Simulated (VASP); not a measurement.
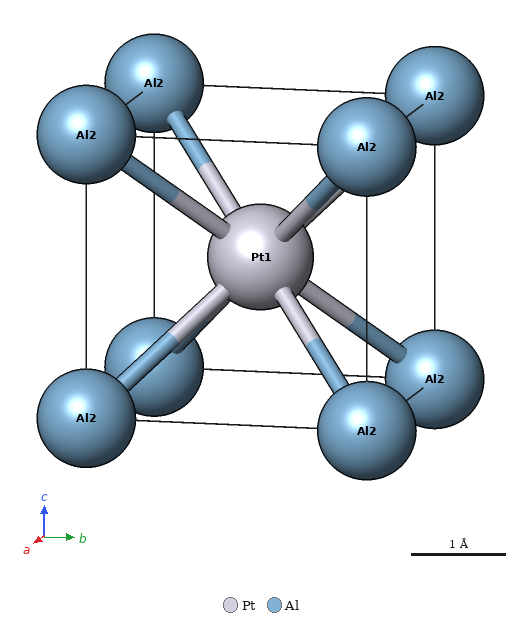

**Figure 1.** The input geometry (ball-and-stick view of the cell of the calculation, seen slightly off an axis; atoms are numbered from 1 in the order of the input).

Run report: AlPt, geometry relaxation (part 1 of 2)

System: AlPt (Pm-3m, 2 atoms in the cell).
Method: Kohn-Sham DFT of a periodic cell, optB86b-vdW, VASP PAW PBE potentials, recommended, no spin polarisation (VASP 6.6.1).

The structure derives from a Materials Project entry.

INCAR:
```
PREC     = Accurate       # precision mode
ENCUT    = 600            # plane-wave cutoff, eV
EDIFF    = 0.001          # SCF threshold, eV
ISMEAR   = 0              # smearing method
SIGMA    = 0.1            # smearing width, eV
LREAL    = F              # projectors in reciprocal space
LASPH    = T              # aspherical terms in the spheres
NELM     = 100            # most SCF steps
ALGO     = Fast           # electronic algorithm
ISIF     = 3              # what is computed and relaxed
LWAVE    = F              # write WAVECAR
LCHARG   = F              # write CHGCAR
GGA      = MK             # functional
LUSE_VDW = T            
AGGAC    = 0.0          
PARAM1   = 0.1234       
PARAM2   = 1.0          
IBRION   = 2              # ionic algorithm
NSW      = 60             # ionic steps
EDIFFG   = -0.005         # ionic threshold
```

KPOINTS:
```
Automatic mesh
0
Gamma
  9 9 9
```

POSCAR:
```
AlPt
1.0
    3.0915460000      0.0000000000      0.0000000000
    0.0000000000      3.0915460000      0.0000000000
    0.0000000000      0.0000000000      3.0915460000
Pt Al
1 1
Direct
    0.5000000000      0.5000000000      0.5000000000
    0.0000000000      0.0000000000      0.0000000000
```

Launch command:
```bash
cat potpaw_PBE.64/Pt/POTCAR potpaw_PBE.64/Al/POTCAR > POTCAR
mpirun -np 1 vasp_std > vasp.out
```

OSZICAR:
```
N       E                     dE             d eps       ncg     rms          rms(c)
DAV:   1     0.544068516851E+02    0.54407E+02   -0.63550E+03   708   0.123E+03
DAV:   2    -0.690059616532E+01   -0.61307E+02   -0.57855E+02   756   0.204E+02
DAV:   3    -0.864510855717E+01   -0.17445E+01   -0.16740E+01   866   0.325E+01
DAV:   4    -0.866085153944E+01   -0.15743E-01   -0.15723E-01   770   0.305E+00
DAV:   5    -0.866097819297E+01   -0.12665E-03   -0.12665E-03   788   0.318E-01    0.101E+01
RMM:   6    -0.823166989032E+01    0.42931E+00   -0.14415E+00   700   0.104E+01    0.391E+00
RMM:   7    -0.819225016474E+01    0.39420E-01   -0.65874E-02   700   0.218E+00    0.223E+00
RMM:   8    -0.817624216726E+01    0.16008E-01   -0.24557E-02   700   0.139E+00    0.208E-01
RMM:   9    -0.817635814840E+01   -0.11598E-03   -0.24586E-03   563   0.406E-01
   1 F= -.81763581E+01 E0= -.81741011E+01  d E =-.817636E+01
       N       E                     dE             d eps       ncg     rms          rms(c)
DAV:   1    -0.837119282386E+01   -0.19495E+00   -0.36961E+00   704   0.209E+01    0.327E+00
RMM:   2    -0.817054727663E+01    0.20065E+00   -0.71171E-01   700   0.735E+00    0.535E-01
RMM:   3    -0.816866880640E+01    0.18785E-02   -0.28741E-02   700   0.143E+00    0.269E-01
RMM:   4    -0.816797478542E+01    0.69402E-03   -0.64001E-03   667   0.585E-01
   2 F= -.81679748E+01 E0= -.81657438E+01  d E =0.838336E-02
       N       E                     dE             d eps       ncg     rms          rms(c)
DAV:   1    -0.824927562508E+01   -0.80607E-01   -0.13050E+00   728   0.123E+01    0.170E+00
RMM:   2    -0.818067991205E+01    0.68596E-01   -0.23225E-01   700   0.421E+00    0.410E-01
RMM:   3    -0.818003348279E+01    0.64643E-03   -0.95440E-03   698   0.811E-01
   3 F= -.81800335E+01 E0= -.81777648E+01  d E =-.367533E-02
       N       E                     dE             d eps       ncg     rms          rms(c)
DAV:   1    -0.818120266268E+01   -0.52275E-03   -0.25459E-02   738   0.169E+00    0.252E-01
RMM:   2    -0.817975646486E+01    0.14462E-02   -0.51664E-03   694   0.623E-01    0.745E-02
RMM:   3    -0.817976648428E+01   -0.10019E-04   -0.24955E-04   352   0.134E-01
   4 F= -.81797665E+01 E0= -.81775291E+01  d E =-.340834E-02
       N       E                     dE             d eps       ncg     rms          rms(c)
DAV:   1    -0.817980962004E+01   -0.53155E-04   -0.55660E-04   356   0.250E-01    0.341E-02
RMM:   2    -0.817978618256E+01    0.23437E-04   -0.85284E-05   330   0.913E-02
   5 F= -.81797862E+01 E0= -.81775558E+01  d E =-.342803E-02
       N       E                     dE             d eps       ncg     rms          rms(c)
DAV:   1    -0.817985177038E+01   -0.42150E-04   -0.11581E-03   372   0.373E-01    0.526E-02
RMM:   2    -0.817979080574E+01    0.60965E-04   -0.17135E-04   345   0.128E-01
   6 F= -.81797908E+01 E0= -.81775623E+01  d E =-.343266E-02
       N       E                     dE             d eps       ncg     rms          rms(c)
DAV:   1    -0.817980213009E+01    0.49640E-04   -0.22066E-04   350   0.160E-01    0.227E-02
RMM:   2    -0.817978980015E+01    0.12330E-04   -0.36429E-05   271   0.613E-02
   7 F= -.81797898E+01 E0= -.81775580E+01  d E =-.343165E-02
```

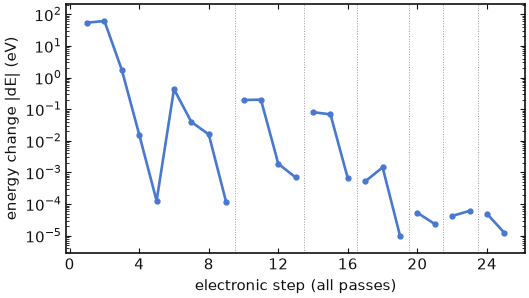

**Figure 2.** Convergence of the self-consistent field: energy change |dE| against the electronic step. Each stretch between dotted lines is the SCF of one geometry step of a relaxation. The 7 ionic steps take 2 to 9 electronic steps each. The density is held fixed in the first few steps, and dE rises again when its update begins.

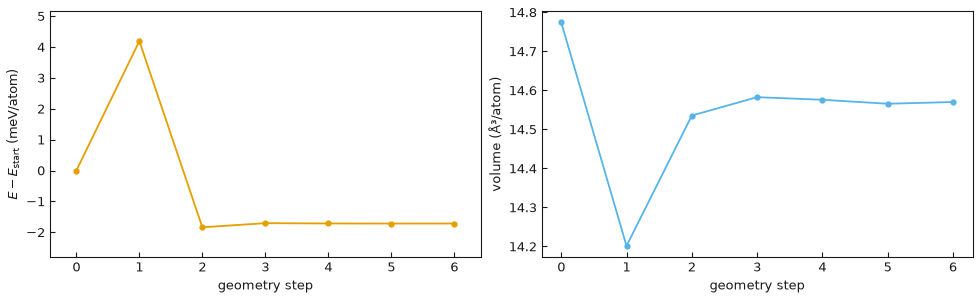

**Figure 3.** Progress of the relaxation, step by step (steps are counted from 0). No atom moves by more than 0.005 Å relative to the cell. The volume changes by −1.4 %, with a = b = c 3.092 → 3.077 Å (−0.5 %). Distances before and after: Pt1–Al2 2.677 → 2.665 Å. The space group stays Pm-3m (No. 221). Over 6 geometry steps the energy falls by 1.7 meV per atom. All forces vanish by symmetry, so only the cell relaxes. (Atoms are counted from 1 in the order of the input.)

Parts of OUTCAR:
```
PREC = Accurate
   ENCUT = 600
   EDIFF = 0.001
   ISMEAR = 0
   LREAL = F
   LASPH = T
   NELM = 100
   ISIF = 3
   GGA = MK
   IBRION = 2
   NSW = 60
   EDIFFG = -0.005

 ion  position               nearest neighbor table
   1  0.500  0.500  0.500-   2 2.68   2 2.68   2 2.68   2 2.68   2 2.68   2 2.68   2 2.68   2 2.68

   2  0.000  0.000  0.000-   1 2.68   1 2.68   1 2.68   1 2.68   1 2.68   1 2.68   1 2.68   1 2.68

  LATTYP: Found a simple cubic cell.
 ALAT       =     3.0915460000

  Lattice vectors:

 A1 = (   3.0915460000,   0.0000000000,   0.0000000000)
 A2 = (   0.0000000000,   3.0915460000,   0.0000000000)
 A3 = (   0.0000000000,   0.0000000000,   3.0915460000)

Analysis of symmetry for initial positions (statically):
=====================================================================
 Subroutine PRICEL returns:
 Original cell was already a primitive cell.

 Routine SETGRP: Setting up the symmetry group for a
 simple cubic supercell.

 Subroutine GETGRP returns: Found 48 space group operations
 (whereof 48 operations were pure point group operations)
 out of a pool of 48 trial point group operations.

The static configuration has the point symmetry O_h .

Analysis of symmetry for dynamics (positions and initial velocities):
=====================================================================
 Subroutine PRICEL returns:
 Original cell was already a primitive cell.

 Routine SETGRP: Setting up the symmetry group for a
 simple cubic supercell.

 Subroutine GETGRP returns: Found 48 space group operations
 (whereof 48 operations were pure point group operations)
 out of a pool of 48 trial point group operations.

The dynamic configuration has the point symmetry O_h .

 Subroutine INISYM returns: Found 48 space group operations
 (whereof 48 operations are pure point group operations),
 and found     1 'primitive' translations

----------------------------------------------------------------------------------------

                                     Primitive cell

  volume of cell :      29.5479

  direct lattice vectors                    reciprocal lattice vectors
     3.091546000  0.000000000  0.000000000     0.323462759  0.000000000  0.000000000
     0.000000000  3.091546000  0.000000000     0.000000000  0.323462759  0.000000000
     0.000000000  0.000000000  3.091546000     0.000000000  0.000000000  0.323462759

  length of vectors
     3.091546000  3.091546000  3.091546000     0.323462759  0.323462759  0.323462759

  position of ions in fractional coordinates (direct lattice)
     0.500000000  0.500000000  0.500000000
     0.000000000  0.000000000  0.000000000

  ion indices of the primitive-cell ions
   primitive index   ion index
                 1           1
                 2           2

----------------------------------------------------------------------------------------

 KPOINTS: Automatic mesh

Automatic generation of k-mesh.
 Grid dimensions read from file:
 generate k-points for:    9    9    9

 Generating k-lattice:

  Cartesian coordinates                     Fractional coordinates (reciprocal lattice)
     0.035940307  0.000000000  0.000000000     0.111111111  0.000000000  0.000000000
     0.000000000  0.035940307  0.000000000     0.000000000  0.111111111  0.000000000
     0.000000000  0.000000000  0.035940307     0.000000000  0.000000000  0.111111111

  Length of vectors
     0.035940307  0.035940307  0.035940307

  Shift w.r.t. Gamma in fractional coordinates (k-lattice)
     0.000000000  0.000000000  0.000000000

 Subroutine IBZKPT returns following result:
 ===========================================

 Found     35 irreducible k-points:

 Following reciprocal coordinates:
            Coordinates               Weight
  0.000000  0.000000  0.000000      1.000000
  0.111111  0.000000  0.000000      6.000000
  0.222222  0.000000  0.000000      6.000000
  0.333333  0.000000  0.000000      6.000000
  0.444444  0.000000  0.000000      6.000000
  0.111111  0.111111  0.000000     12.000000
  0.222222  0.111111  0.000000     24.000000
  0.333333  0.111111  0.000000     24.000000
  0.444444  0.111111  0.000000     24.000000
  0.222222  0.222222  0.000000     12.000000
  0.333333  0.222222  0.000000     24.000000
  0.444444  0.222222  0.000000     24.000000
  0.333333  0.333333  0.000000     12.000000
  0.444444  0.333333  0.000000     24.000000
  0.444444  0.444444  0.000000     12.000000
  0.111111  0.111111  0.111111      8.000000
  0.222222  0.111111  0.111111     24.000000
  0.333333  0.111111  0.111111     24.000000
  0.444444  0.111111  0.111111     24.000000
  0.222222  0.222222  0.111111     24.000000
  0.333333  0.222222  0.111111     48.000000
  0.444444  0.222222  0.111111     48.000000
  0.333333  0.333333  0.111111     24.000000
  0.444444  0.333333  0.111111     48.000000
 [... further k-points ...]
   k-points           NKPTS =     35   k-points in BZ     NKDIM =     35   number of bands    NBANDS=     10
   number of dos      NEDOS =    301   number of ions     NIONS =      2
   total plane-waves  NPLWV =  21952
   dimension x,y,z NGX =    28 NGY =   28 NGZ =   28
   dimension x,y,z NGXF=    56 NGYF=   56 NGZF=   56
   ions per type =               1   1
   NGX,Y,Z   is equivalent  to a cutoff of  15.06, 15.06, 15.06 a.u.
   NGXF,Y,Z  is equivalent  to a cutoff of  30.11, 30.11, 30.11 a.u.
 SYSTEM =  unknown system
   PREC   = accura    normal or accurate (medium, high low for compatibility)
   ISTART =      0    job   : 0-new  1-cont  2-samecut
   ICHARG =      2    charge: 1-file 2-atom 10-const
   ISPIN  =      1    spin polarized calculation?
   LNONCOLLINEAR =      F non collinear calculations
   LSORBIT =      F    spin-orbit coupling
   LASPH  =      T    aspherical Exc in radial PAW
   ENCUT  =  600.0 eV  44.10 Ry    6.64 a.u.   6.17  6.17  6.17*2*pi/ulx,y,z
   NELM   =    100;   NELMIN=  2; NELMDL= -5     # of ELM steps
   EDIFF  = 0.1E-02   stopping-criterion for ELM
   LREAL  =      F    real-space projection
   EDIFFG = -.5E-02   stopping-criterion for IOM
   NSW    =     60    number of steps for IOM
   IBRION =      2    ionic relax: 0-MD 1-quasi-New 2-CG
   NFREE  =      1    steps in history (QN), initial steepest desc. (CG)
   ISIF   =      3    stress and relaxation
   ISYM   =      2    0-nonsym 1-usesym 2-fastsym
   POTIM  = 0.5000    time-step for ionic-motion
   TEBEG  =    0.0;   TEEND  =   0.0 temperature during run
   PSTRESS=    0.0 pullay stress
   NELECT =      13.0000    total number of electrons
   NUPDOWN=      -1.0000    fix difference up-down
   EMIN   =  10.00;   EMAX   =-10.00  energy-range for DOS
   EFERMI =   0.00;   METHOD = LEGACY
   ISMEAR =     0;   SIGMA  =   0.10  broadening in eV -4-tet -1-fermi 0-gaus
   EFERMI_NEDOS =   21; number of points for ismear=-14 and -15
   IALGO  =     68    algorithm
   IMIX   =      4    mixing-type and parameters
     AMIX     =   0.40;   BMIX     =  1.00
     AMIX_MAG =   1.60;   BMIX_MAG =  1.00
  volume/ion in A,a.u.               =      14.77        99.70
  Fermi-wavevector in a.u.,A,eV,Ry     =   1.245127  2.352948 21.093665  1.550341
  Thomas-Fermi vector in A             =   2.379363
   LORBIT       =      0    0 simple, 1 ext, 2 COOP (PROOUT), +10 PAW based schemes
   GGA     = MK    functional components
   LHFCALC =     F    Hartree Fock is set to
   AEXX    =    0.0000 exact exchange contribution
   IVDW_NL    =     1    kernel type
   BPARAM     = 6.3000
   IVDW    =     0    specifies the selected vdW correction
   LEPSILON=     F    determine dielectric tensor
   LRPA    =     F    only Hartree local field effects (RPA)
 conjugate gradient relaxation of ions
 non-spin polarized calculation
 RMM-DIIS sequential band-by-band and
 Gauss-broadening in eV      SIGMA  =   0.10
  energy-cutoff  :      600.00
  volume of cell :       29.55
 maximum number of plane-waves:      1021
 NGX is ok and might be reduce to    28
   NGX = 13   NGY = 13   NGZ = 13

--------------------------------------- Ionic step        1  -------------------------------------------

 number of electron      12.9999998 magnetization

 Free energy of the ion-electron system (eV)
  ---------------------------------------------------
  ext. energy  EPLUGINS =         0.00000000
  ---------------------------------------------------
  free energy    TOTEN  =        -8.17635815 eV

  energy without entropy =       -8.17184414  energy(sigma->0) =       -8.17410115

------------------------ aborting loop because EDIFF is reached ----------------------------------------

  FORCE on cell =-STRESS in cart. coord.  units (eV):
  Direction    XX          YY          ZZ          XY          YZ          ZX
  --------------------------------------------------------------------------------------
  -------------------------------------------------------------------------------------
  Total       -0.5425305     -0.5425305     -0.5425305     -0.0000000      0.0000000     -0.0000000
  in kB      -29.4176235    -29.4176235    -29.4176235     -0.0000000      0.0000000     -0.0000000
  external PRESSURE =     -29.4176235 kB  Pullay stress =       0.0000000 kB

 VOLUME and BASIS-vectors are now :
 -----------------------------------------------------------------------------
  energy-cutoff  :      600.00
  volume of cell :       29.55
      direct lattice vectors                 reciprocal lattice vectors
     3.091546000  0.000000000  0.000000000     0.323462759  0.000000000  0.000000000
     0.000000000  3.091546000  0.000000000     0.000000000  0.323462759  0.000000000
     0.000000000  0.000000000  3.091546000     0.000000000  0.000000000  0.323462759

 POSITION                                       TOTAL-FORCE (eV/Angst)
 -----------------------------------------------------------------------------------
      1.54577      1.54577      1.54577         0.000000      0.000000      0.000000
      0.00000      0.00000      0.00000         0.000000      0.000000      0.000000
 -----------------------------------------------------------------------------------
    total drift:                                0.000000      0.000000      0.000000

  FREE ENERGIE OF THE ION-ELECTRON SYSTEM (eV)
  ---------------------------------------------------
  free  energy   TOTEN  =        -8.1763581484 eV

  energy  without entropy=       -8.1718441432  energy(sigma->0) =       -8.17410115

Total vdW correction in eV:      1.8497364

--------------------------------------- Ionic step        2  -------------------------------------------

 number of electron      13.0000002 magnetization

------------------------ aborting loop because EDIFF is reached ----------------------------------------
```
